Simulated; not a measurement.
## Run report: La, field-gradient calculation

The run: field-gradient calculation of La (P6₃/mmc, 2 atoms in the cell). Method and program: DFT, PBE, plane waves, PAW, no spin polarisation.

The structure derives from an entry of the Crystallography Open Database.

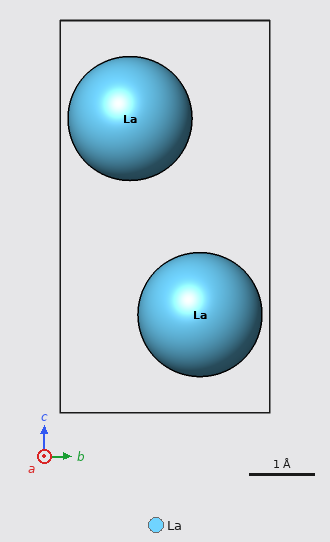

Figure 1. The structure (spheres-only view of the cell of the calculation, along the a axis).

**Input**
```yaml
crystal:
  lattice:
    - [3.75, 0.0, 0.0]
    - [-1.875, 3.2475952642, 0.0]
    - [0.0, 0.0, 6.07]
  atoms:
    - { symbol: La, position: [0.3333333333, 0.6666666667, 0.25] }
    - { symbol: La, position: [0.6666666667, 0.3333333333, 0.75] }
kpoints:
  mp_grid: { grid: [8, 8, 5] }
scf:
  occupations: { method: methfessel_paxton, width: 0.3 }
hamiltonian:
  xc: pbe
  pseudopotentials: { kind: paw }
output:
  forces: true
  stress: true
  populations: true
  efg: { quadrupole_moments_barn: { La: 0.206 }, contact_densities: true }
```

Command:
```bash
dft run input.yaml --threads 1 --pin off --max-ram 3072MiB --backend cpu --events-out ev --progress --plain --runs-dir out
```

**Output**
```
La: projections on atomic orbitals take those of the free atom [Kr 4d10] 4f0 5s2 5p6 5d1 6s2, of charge +0.00 (hamiltonian.pseudopotentials.projection_atoms); the dataset's partial waves leave at most 1.9e-5 of an orbital's norm unspanned inside its sphere
La: output.efg is read without spin–orbit coupling, which moves field gradients at and beside such atoms by some per cent and up to a factor of two; PAW files take it under magnetization.noncollinear and magnetization.spin_orbit
Engine: dft, aarch64-unknown-linux-gnu
Pseudopotentials: kind: paw
Pseudopotential: La, paw, valence charge 11, recommended cutoff 420 eV (normal), La.paw
Functional definition: PBE
  parameter kappa = 0.804
  parameter beta = 0.06672455060314922
  exchange = pbe_x(kappa = kappa, mu = beta*pi^2/3)
  correlation = pbe_c(beta = beta)
Crystal: 2 atoms, lattice volume = 73.923 Å³
Basis set: ecut = 420 eV, 1437 PW (Γ), exchange–correlation on 54×54×90 points (8 copies of the dense FFT grid, shifted against one another)
Bands: 15, of which v1, the nominal top of the filled ones, is band 11 counted from 1 (10 counted from 0)
Symmetry: 24 space group operations
Space group: P63/mmc (ITA 194), of the structure as read, at distance tolerance 4.2e-5 Å
k-points: 30 of 320
Non-local potential: La, projectors of the file, l = 0: 3, l = 1: 2, l = 2: 2, l = 3: 3
PAW form: soft (Blöchl's): semilocal exchange-correlation on the pseudo side does not see the compensation charge
PAW one-centre angular grid: La, 590 points (default); XC on 64 Gauss nodes
Initial density: superposition of atomic densities (neutral atoms: chi_scale 0, normalization atom), corrected by the library's trained network
Initial wavefunctions: pseudopotential atomic-orbital guess
Functional: x = pbe(κ = 0.804, μ = 0.2195149727645171), c = pbe(β = 0.06672455060314922)
SCF iter   1: F=—  HF=-12500.118984 eV  |F-HF|=—  |Δ(HF+E_count)|=         —  Δρ=2.35e-3  dr2=1.82e-3  ethr=1.77e-3  ⟨swp⟩=5.2  Hψ=2239  notcnv=0
preconditioner: auto → Kerker (q_TF=auto, 2.229 Å⁻¹)  [metal: Δε(μ)=0.058 eV  Ē_g=12.269 eV  σ=0.300 eV  W_gap=0.16  n_scr=22 (ndim 8)  ℏωp=18.3 eV  f_vac=0.000  D(μ)=4.54/eV (n_scr^D=36)]
SCF iter   2: F=—  HF=-12500.119711 eV  |F-HF|=—  |Δ(HF+E_count)|=   7.27e-4  S|Δr|=    0.00e0  Δρ=1.39e-3  dr2=6.88e-4  ethr=8.29e-6  ⟨swp⟩=2.0  Hψ=1015  notcnv=0
SCF iter   3: F=—  HF=-12500.120682 eV  |F-HF|=—  |Δ(HF+E_count)|=   9.72e-4  S|Δr|=    0.00e0  Δρ=2.05e-4  dr2=2.24e-5  ethr=3.13e-6  ⟨swp⟩=2.1  Hψ=793  notcnv=0
SCF iter   4: F=—  HF=-12500.120701 eV  |F-HF|=—  |Δ(HF+E_count)|=   1.87e-5  S|Δr|=    0.00e0  Δρ=5.42e-5  dr2=2.14e-6  ethr=1.02e-7  ⟨swp⟩=2.1  Hψ=822  notcnv=0
SCF iter   5: F=—  HF=-12500.120702 eV  |F-HF|=—  |Δ(HF+E_count)|=   7.46e-7  S|Δr|=    0.00e0  Δρ=1.39e-5  dr2=1.60e-7  ethr=9.73e-9  ⟨swp⟩=2.8  Hψ=869  notcnv=0
SCF iter   6: F=-12500.120702 eV  HF=-12500.120702 eV  |F-HF|=6.64e-10  |Δ(HF+E_count)|=   1.87e-8  S|Δr|=    0.00e0  Δρ=2.32e-6  dr2=3.89e-9  ethr=4.55e-10  ⟨swp⟩=8.6  Hψ=2350  notcnv=0
SCF 1 converged in 6 iterations: F = -12500.120702 eV  dr2 = 3.89e-9
  greatest PAW one-centre occupation: 0.974 electrons in one spin orbital (limit 2), on the La atom at site 1 (counted from 0), in its partial waves of l = 0
```

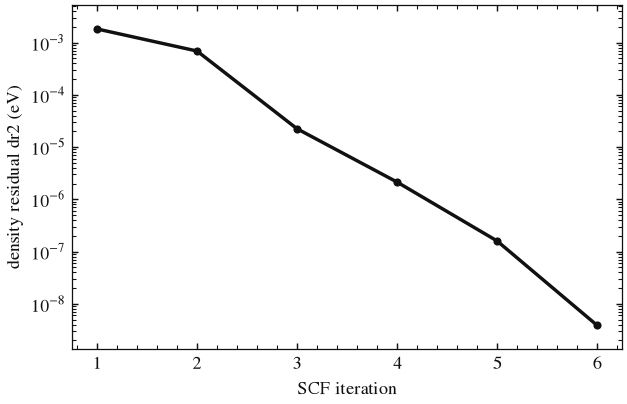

Figure 2. Convergence of the self-consistent field: density residual dr2 against the SCF iteration. The residual falls at every step.

```
SCF converged after 6 iterations
Stability not checked: this state was not tested for a lower state beside it, because cold or Methfessel-Paxton smearing, or corrected tetrahedra, fill the levels in a way that the test cannot read (fill_not_monotonic; see scf.lower_state_search)
Free energy (F): -12500.120702 eV
Harris-Foulkes:  -12500.120702 eV  (|F-HF|=6.64e-10)
Internal energy: -12500.100007 eV  (E = F + TS)
E sigma→0 (E₀):  -12500.115528 eV
Entropy (-TS):   -0.020694 eV (-10.347 meV/atom)
Fermi energy:    11.069675 eV
--- Per-component energies (eV) ---
  E_band       = -89.103067
  E_kinetic    = 386.018142
  E_local      = -665.241490  (includes V_loc(G=0)·N_el)
  E_nonlocal   = 189.313204
  E_hartree    = 210.673050
  E_xc         = -278.549593
  E_vxc        = -294.997350  (∫ρ·V_xc dr)
  E_paw        = -10831.644742  (= ΣΔE_a)
  E_vpaw       = -125.542418  (= ΣTr[D̂ρ^β])
  E_aug_tail   = -0.000000  (compensation charges beyond the density's cutoff)
  E_ewald      = -1510.668577
  E_smearing   = -0.020694  (= −TS)
  E_closure    = -0.000000  (closes the sum)
  Σ components = -12500.120702   (vs F -12500.120702, Δ=0.00e0)
--- Forces (eV/Å), atoms counted from 1 ---
  atom   1  La     0.00000000    -0.00000000     0.00000000
  atom   2  La     0.00000000     0.00000000    -0.00000000
  max |Σ_I F_I| component: 6.48e-17 eV/Å
--- Stress (GPa, compression-positive) ---
        0.692599       0.000000       0.000000
        0.000000       0.692599       0.000000
        0.000000       0.000000       0.524703
  P = ⅓ Tr σ = 0.6366 GPa (6.366 kbar)
--- PAW observables at the nuclei: V_zz in 10²¹ V/m², potentials from the cell's mean, atoms counted from 1 ---
  atom   1  La V_zz =    +1.577798   η = 0.0000   by run symmetry: allowed   C_q = +7.8591 MHz
            electrostatic potential = -9876.076577 V   contact ρ = 2247124.412170 e/Å³
  atom   2  La V_zz =    +1.577798   η = 0.0000   by run symmetry: allowed   C_q = +7.8591 MHz
            electrostatic potential = -9876.076577 V   contact ρ = 2247124.412170 e/Å³
--- Band table (eV; the first three rows and the last of 30) ---
  k-point 0: bands = ["-21.7647", "-21.5584", "-6.1291", "-4.9141", "-4.9141", "-4.7265", "-4.7265", "-4.7002", "7.8872", "9.3205", "12.1453", "12.4056", "12.4056", "12.5469", "12.6342"]
  k-point 1: bands = ["-21.7456", "-21.5787", "-6.0073", "-4.8965", "-4.8965", "-4.8551", "-4.7447", "-4.7447", "8.1880", "9.3808", "12.0407", "12.3886", "12.3912", "12.3942", "12.3942"]
  k-point 2: bands = ["-21.6950", "-21.6312", "-5.6764", "-5.2385", "-4.8502", "-4.8502", "-4.7922", "-4.7922", "8.8933", "9.3867", "11.6977", "11.8328", "12.4197", "12.4197", "12.4668"]
  k-point 29: bands = ["-21.5243", "-21.5155", "-5.9048", "-5.8621", "-5.5441", "-5.4230", "-5.0026", "-4.9522", "10.0827", "10.4322", "10.9456", "10.9898", "11.8358", "12.0496", "12.6198"]
--- Löwdin populations: 2 sites ---
  site symbol       q [e]
     0     La     10.9861
     1     La     10.9861
  spilling = 0.001267 (of n_electrons = 22.000000)
```

**File populations.tsv**
```
# site	symbol	l	j	q
# orbitals = lowdin
# n_electrons = 22.000000
# spilling = 0.001267
# projection_atom_La: [Kr 4d10] 4f0 5s2 5p6 5d1 6s2
0	La	0_5S	-	1.922333
0	La	0_6S	-	0.650171
0	La	1_5P	-	5.888451
0	La	2_5D	-	2.397147
0	La	3_4F	-	0.127961
1	La	0_5S	-	1.922333
1	La	0_6S	-	0.650171
1	La	1_5P	-	5.888451
1	La	2_5D	-	2.397147
1	La	3_4F	-	0.127961
```

**Key numbers**

- outcome: converged
- space group (tolerance 0.01 Å): P6₃/mmc (194)
- electrons treated: 22
- free energy: −12500.1207 eV
- Fermi energy: 11.070 eV
- pressure: 0.64 GPa
- field gradient V_zz (10²¹ V/m²): La 1.58, La 1.58
- largest force (length of the vector): under 0.001 eV/Å
- hardware: 1 thread of Arm Neoverse N1, 24 GiB of memory available, shared host
- wall time: 7.1 s
- peak memory: 0.4 GiB

**Notes**

Settings chosen away from the usual ones: scf.occupations.method = "methfessel_paxton", scf.occupations.width = 0.3, kpoints.mp_grid.grid = [8, 8, 5]. These settings are looser than, or depart from, a standard set-up, so the numbers are not reference values for this system. The program warns: the field gradients leave out spin–orbit coupling.
